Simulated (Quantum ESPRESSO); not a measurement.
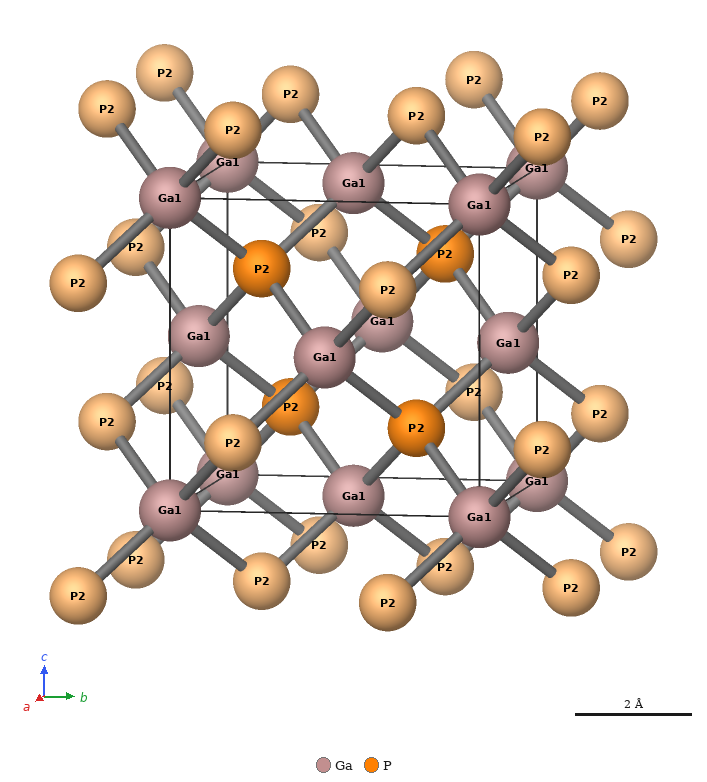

The structure as given in the input (ball-and-stick view of the cell 4 times as large as that of the calculation, set on its symmetry axes, seen slightly off an axis; neighbours outside the cell are drawn fainter; atoms are numbered from 1 in the order of the input).

GaP: fields calculation (part 1 of 2)

System: GaP (F-43m, 2 atoms in the cell).
Method: Kohn-Sham DFT of a periodic cell, PBE with TS, PseudoDojo 0.5 SR PBE standard, no spin polarisation (Quantum ESPRESSO 7.5).

The structure derives from an entry of the Crystallography Open Database.

## The input
```
&CONTROL
  calculation = 'scf'
  prefix = 'pwscf'
  outdir = './tmp'
  pseudo_dir = './pseudo'
  tprnfor = .true.
  tstress = .true.
  disk_io = 'low'
/
&SYSTEM
  ibrav = 0
  nat = 2
  ntyp = 2
  ecutwfc = 80
  nbnd = 15
  occupations = 'smearing'
  smearing = 'mv'
  degauss = 0.01469973
  vdw_corr = 'ts'
/
&ELECTRONS
  conv_thr = 4d-10
  electron_maxstep = 120
  mixing_beta = 0.5
/
ATOMIC_SPECIES
Ga    69.7230 Ga.upf
P     30.9738 P.upf
CELL_PARAMETERS angstrom
   0.0000000000    2.7252500000    2.7252500000
   2.7252500000    0.0000000000    2.7252500000
   2.7252500000    2.7252500000    0.0000000000
ATOMIC_POSITIONS angstrom
Ga     0.0000000000    0.0000000000    0.0000000000
P      4.0878750000    4.0878750000    4.0878750000
K_POINTS automatic
8 8 8 0 0 0
```

## File pp_density.in
```
&INPUTPP
  prefix = 'pwscf'
  outdir = './tmp'
  filplot = 'density.dat'
  plot_num = 0
/
&PLOT
  nfile = 1
  filepp(1) = 'density.dat'
  iflag = 3
  output_format = 6
  fileout = 'density.cube'
/
```

## File pp_potential.in
```
&INPUTPP
  prefix = 'pwscf'
  outdir = './tmp'
  filplot = 'potential.dat'
  plot_num = 11
/
&PLOT
  nfile = 1
  filepp(1) = 'potential.dat'
  iflag = 3
  output_format = 6
  fileout = 'potential.cube'
/
```

## File pp_elf.in
```
&INPUTPP
  prefix = 'pwscf'
  outdir = './tmp'
  filplot = 'elf.dat'
  plot_num = 8
/
&PLOT
  nfile = 1
  filepp(1) = 'elf.dat'
  iflag = 3
  output_format = 6
  fileout = 'elf.cube'
/
```

## File pp_potential_ks.in
```
&INPUTPP
  prefix = 'pwscf'
  outdir = './tmp'
  filplot = 'potential_ks.dat'
  plot_num = 1
/
&PLOT
  nfile = 1
  filepp(1) = 'potential_ks.dat'
  iflag = 3
  output_format = 6
  fileout = 'potential_ks.cube'
/
```

Machine: 1 thread of Arm Neoverse V2, 24 GiB of memory available, shared host.

Launch command:
```bash
OMP_NUM_THREADS=1 pw.x -in pw.in > pw.out
OMP_NUM_THREADS=1 pp.x -in pp_density.in > pp_density.out
OMP_NUM_THREADS=1 pp.x -in pp_potential.in > pp_potential.out
OMP_NUM_THREADS=1 pp.x -in pp_elf.in > pp_elf.out
OMP_NUM_THREADS=1 pp.x -in pp_potential_ks.in > pp_potential_ks.out
```

## Output
```
This program is part of the open-source Quantum ESPRESSO suite
     for quantum simulation of materials; please cite
         "P. Giannozzi et al., J. Phys.:Condens. Matter 21 395502 (2009);
         "P. Giannozzi et al., J. Phys.:Condens. Matter 29 465901 (2017);
         "P. Giannozzi et al., J. Chem. Phys. 152 154105 (2020);
          URL
     in publications or presentations arising from this work. More details at

     Message from routine setup:
     using ibrav=0 with symmetry is DISCOURAGED, use correct ibrav instead

     G-vector sticks info
     --------------------
     sticks:   dense  smooth     PW     G-vecs:    dense   smooth      PW
     Sum        1159    1159    349                26469    26469    4279

     Using Slab Decomposition

     bravais-lattice index     =            0
     lattice parameter (alat)  =       7.2832  a.u.
     unit-cell volume          =     273.1780 (a.u.)^3
     number of atoms/cell      =            2
     number of atomic types    =            2
     number of electrons       =        18.00
     number of Kohn-Sham states=           15
     kinetic-energy cutoff     =      80.0000  Ry
     charge density cutoff     =     320.0000  Ry
     scf convergence threshold =      4.0E-10
     mixing beta               =       0.5000
     number of iterations used =            8  plain     mixing
     Exchange-correlation= PBE
                           (   1   4   3   4   0   0   0)

     celldm(1)=   7.283166  celldm(2)=   0.000000  celldm(3)=   0.000000
     celldm(4)=   0.000000  celldm(5)=   0.000000  celldm(6)=   0.000000

     crystal axes: (cart. coord. in units of alat)
               a(1) = (   0.000000   0.707107   0.707107 )
               a(2) = (   0.707107   0.000000   0.707107 )
               a(3) = (   0.707107   0.707107   0.000000 )

     reciprocal axes: (cart. coord. in units 2 pi/alat)
               b(1) = ( -0.707107  0.707107  0.707107 )
               b(2) = (  0.707107 -0.707107  0.707107 )
               b(3) = (  0.707107  0.707107 -0.707107 )

     PseudoPot. # 1 for Ga read from file:
     Ga.upf
     Pseudo is Norm-conserving + core correction, Zval = 13.0
     Generated using ONCVPSP code by D. R. Hamann
     Using radial grid of 1902 points,  6 beta functions with:
                l(1) =   0
                l(2) =   0
                l(3) =   1
                l(4) =   1
                l(5) =   2
                l(6) =   2

     PseudoPot. # 2 for P  read from file:
     P.upf
     Pseudo is Norm-conserving + core correction, Zval =  5.0
     Generated using ONCVPSP code by D. R. Hamann
     Using radial grid of 1298 points,  6 beta functions with:
                l(1) =   0
                l(2) =   0
                l(3) =   1
                l(4) =   1
                l(5) =   2
                l(6) =   2

     atomic species   valence    mass     pseudopotential
     Ga               13.00    69.72300     Ga( 1.00)
     P                 5.00    30.97380     P ( 1.00)

     24 Sym. Ops. (no inversion) found

   Cartesian axes

     site n.     atom                  positions (alat units)
         1        Ga     tau(   1) = (   0.0000000   0.0000000   0.0000000  )
         2        P      tau(   2) = (   1.0606602   1.0606602   1.0606602  )

     number of k points=    29  Marzari-Vanderbilt smearing, width (Ry)=  0.0147
                       cart. coord. in units 2pi/alat
        k(    1) = (   0.0000000   0.0000000   0.0000000), wk =   0.0039062
        k(    2) = (   0.0883883   0.0883883  -0.0883883), wk =   0.0312500
        k(    3) = (   0.1767767   0.1767767  -0.1767767), wk =   0.0312500
        k(    4) = (   0.2651650   0.2651650  -0.2651650), wk =   0.0312500
        k(    5) = (  -0.3535534  -0.3535534   0.3535534), wk =   0.0156250
        k(    6) = (   0.1767767   0.0000000   0.0000000), wk =   0.0234375
        k(    7) = (   0.2651650   0.0883883  -0.0883883), wk =   0.0937500
        k(    8) = (   0.3535534   0.1767767  -0.1767767), wk =   0.0937500
        k(    9) = (  -0.2651650  -0.4419417   0.4419417), wk =   0.0937500
        k(   10) = (  -0.1767767  -0.3535534   0.3535534), wk =   0.0937500
        k(   11) = (  -0.0883883  -0.2651650   0.2651650), wk =   0.0937500
        k(   12) = (   0.0000000  -0.1767767   0.1767767), wk =   0.0468750
        k(   13) = (   0.3535534   0.0000000   0.0000000), wk =   0.0234375
        k(   14) = (   0.4419417   0.0883883  -0.0883883), wk =   0.0937500
        k(   15) = (  -0.1767767  -0.5303301   0.5303301), wk =   0.0937500
        k(   16) = (  -0.0883883  -0.4419417   0.4419417), wk =   0.0937500
        k(   17) = (   0.0000000  -0.3535534   0.3535534), wk =   0.0468750
        k(   18) = (   0.5303301  -0.0000000   0.0000000), wk =   0.0234375
        k(   19) = (  -0.0883883  -0.6187184   0.6187184), wk =   0.0937500
        k(   20) = (   0.0000000  -0.5303301   0.5303301), wk =   0.0468750
        k(   21) = (  -0.7071068   0.0000000   0.0000000), wk =   0.0117188
        k(   22) = (   0.3535534   0.1767767   0.0000000), wk =   0.0937500
        k(   23) = (  -0.2651650  -0.4419417   0.6187184), wk =   0.1875000
        k(   24) = (  -0.1767767  -0.3535534   0.5303301), wk =   0.0937500
        k(   25) = (  -0.1767767  -0.5303301   0.7071068), wk =   0.0937500
        k(   26) = (  -0.0883883  -0.4419417   0.6187184), wk =   0.1875000
        k(   27) = (   0.0000000  -0.3535534   0.5303301), wk =   0.0937500
        k(   28) = (  -0.7071068   0.1767767  -0.0000000), wk =   0.0468750
        k(   29) = (  -0.7071068   0.3535534   0.0000000), wk =   0.0234375

     Dense  grid:    26469 G-vectors     FFT dimensions: (  45,  45,  45)

   TS-vdW initialization
   ---------------------

   Determining TS-vdW damping function parameters...
     ddamp = 20.000000
     sR =  0.940000
   Initializing species #   1 with atomic symbol Ga
     Equispaced/Uniform radial atomic grid detected...
     Radial grid parameter: NrgpA is  1902.
     Radial grid parameter: gfctrA is  1.000000.
     Radial grid parameter: dxA is  0.010000.
     The number of valence electrons, eref, is        12.999998969296490.
     The reference free atom volume, vref, is       125.401810885900886 bohr^3.
     Determining intial radial grid cutoff...
     An acceptable radial grid cutoff was determined by retaining 1181 of 1902 radial grid points.
     The magnitude of the atomic pseudo-density at the radial grid cutoff is  2.809876E-07.
     Using this radial grid cutoff value of        11.800000000000001 au:
     The free atom volume computed with this cutoff is       124.150939754938108 bohr^3 with an error of  0.997%.
     Linear grid spacing was computed as:         0.012800000000000 bohr.
     The free atom static dipole polarizability is     60.000000 bohr^3.
     The free atom homonuclear C6 coefficient is    498.000000 Hartree bohr^6.
     The free atom vdW radius is      4.190000 bohr.
   Initializing species #   2 with atomic symbol P
     Equispaced/Uniform radial atomic grid detected...
     Radial grid parameter: NrgpA is  1298.
     Radial grid parameter: gfctrA is  1.000000.
     Radial grid parameter: dxA is  0.010000.
     The number of valence electrons, eref, is         4.999996874094182.
     The reference free atom volume, vref, is        89.924360209245734 bohr^3.
     Determining intial radial grid cutoff...
     An acceptable radial grid cutoff was determined by retaining  837 of 1298 radial grid points.
     The magnitude of the atomic pseudo-density at the radial grid cutoff is  1.653884E-06.
     Using this radial grid cutoff value of         8.359999999999999 au:
     The free atom volume computed with this cutoff is        89.042131678019985 bohr^3 with an error of  0.981%.
     Linear grid spacing was computed as:         0.009360000000000 bohr.
     The free atom static dipole polarizability is     25.000000 bohr^3.
     The free atom homonuclear C6 coefficient is    185.000000 Hartree bohr^6.
     The free atom vdW radius is      4.010000 bohr.

     Initial potential from superposition of free atoms

     starting charge      17.9972, renormalised to      18.0000
     Starting wfcs are   13 randomized atomic wfcs +    2 random wfcs

     Self-consistent Calculation

     iteration #  1     ecut=    80.00 Ry     beta= 0.50
     Davidson diagonalization with overlap
     ethr =  1.00E-02,  avg # of iterations =  4.5

     Threshold (ethr) on eigenvalues was too large:
     Diagonalizing with lowered threshold

     Davidson diagonalization with overlap
     ethr =  3.91E-04,  avg # of iterations =  2.3

     total energy              =    -166.87996860 Ry
     estimated scf accuracy    <       0.07019124 Ry

     iteration #  2     ecut=    80.00 Ry     beta= 0.50
     Davidson diagonalization with overlap
     ethr =  3.90E-04,  avg # of iterations =  2.0

     total energy              =    -166.89133523 Ry
     estimated scf accuracy    <       0.00625532 Ry

     iteration #  3     ecut=    80.00 Ry     beta= 0.50
     Davidson diagonalization with overlap
     ethr =  3.48E-05,  avg # of iterations =  4.5

     total energy              =    -166.89159733 Ry
     estimated scf accuracy    <       0.00121145 Ry

     iteration #  4     ecut=    80.00 Ry     beta= 0.50
     Davidson diagonalization with overlap
     ethr =  6.73E-06,  avg # of iterations =  2.6

     total energy              =    -166.89164556 Ry
     estimated scf accuracy    <       0.00001181 Ry

     iteration #  5     ecut=    80.00 Ry     beta= 0.50
     Davidson diagonalization with overlap
     ethr =  6.56E-08,  avg # of iterations =  3.4

     total energy              =    -166.89165018 Ry
     estimated scf accuracy    <       0.00000158 Ry

     iteration #  6     ecut=    80.00 Ry     beta= 0.50
     Davidson diagonalization with overlap
     ethr =  8.75E-09,  avg # of iterations =  2.0

     total energy              =    -166.89165071 Ry
     estimated scf accuracy    <       0.00000003 Ry

     iteration #  7     ecut=    80.00 Ry     beta= 0.50
     Davidson diagonalization with overlap
     ethr =  1.68E-10,  avg # of iterations =  3.2

     total energy              =    -166.89165081 Ry
     estimated scf accuracy    <          9.3E-09 Ry

     iteration #  8     ecut=    80.00 Ry     beta= 0.50
     Davidson diagonalization with overlap
     ethr =  5.18E-11,  avg # of iterations =  2.0

     total energy              =    -166.89165084 Ry
     estimated scf accuracy    <          7.8E-09 Ry

     iteration #  9     ecut=    80.00 Ry     beta= 0.50
     Davidson diagonalization with overlap
     ethr =  4.32E-11,  avg # of iterations =  2.0

     End of self-consistent calculation

          k = 0.0000 0.0000 0.0000 (  3287 PWs)   bands (ev):

    -7.0118  -7.0118  -7.0118  -6.9136  -6.9136  -4.9811   7.5265   7.5277
     7.5277   9.3236  11.4006  11.4006  11.4048  16.1662  17.2389

          k = 0.0884 0.0884-0.0884 (  3311 PWs)   bands (ev):

    -7.0257  -7.0071  -7.0071  -6.9136  -6.9136  -4.7780   5.8907   7.2967
     7.2972   9.9548  11.7512  11.7544  11.9585  16.5972  16.6149

          k = 0.1768 0.1768-0.1768 (  3317 PWs)   bands (ev):

    -7.0560  -6.9971  -6.9971  -6.9123  -6.9123  -4.2024   3.6372   6.8636
     6.8641   9.6490  12.2532  12.2541  13.8174  16.4101  16.4327

          k = 0.2652 0.2652-0.2652 (  3305 PWs)   bands (ev):

    -7.0833  -6.9895  -6.9895  -6.9085  -6.9084  -3.3982   1.7378   6.5284
     6.5297   9.2875  12.2816  12.2906  15.4455  17.2598  17.6129

          k =-0.3536-0.3536 0.3536 (  3316 PWs)   bands (ev):

    -7.0940  -6.9872  -6.9872  -6.9061  -6.9060  -2.9036   0.8673   6.4078
     6.4095   9.1569  12.2039  12.2160  15.6819  18.3085  19.1248

          k = 0.1768 0.0000 0.0000 (  3299 PWs)   bands (ev):

    -7.0345  -7.0026  -7.0026  -6.9177  -6.9104  -4.7107   5.9731   6.8758
     6.8768  10.4916  10.9790  12.3465  12.3486  15.5475  17.4820

          k = 0.2652 0.0884-0.0884 (  3311 PWs)   bands (ev):

    -7.0584  -6.9941  -6.9921  -6.9209  -6.9074  -4.2582   4.2399   6.3875
     6.4178  10.4392  11.4120  13.0771  13.1600  15.4953  17.4687

          k = 0.3536 0.1768-0.1768 (  3300 PWs)   bands (ev):

    -7.0823  -6.9876  -6.9834  -6.9190  -6.9045  -3.5123   2.3273   5.8378
     6.0984  10.2257  11.9221  13.1774  13.8490  17.1117  18.3222

          k =-0.2652-0.4419 0.4419 (  3300 PWs)   bands (ev):

    -7.0952  -6.9848  -6.9805  -6.9129  -6.9048  -2.8253   1.0666   5.4015
     6.0938  10.0792  11.9595  12.8867  15.4542  17.5481  19.1216

          k =-0.1768-0.3536 0.3536 (  3291 PWs)   bands (ev):
```

Time and hardware: the Quantum ESPRESSO run behind this (2 atoms in its input) took 26 s (wall time) on one thread of Arm Neoverse V2. The machine was shared with other jobs.
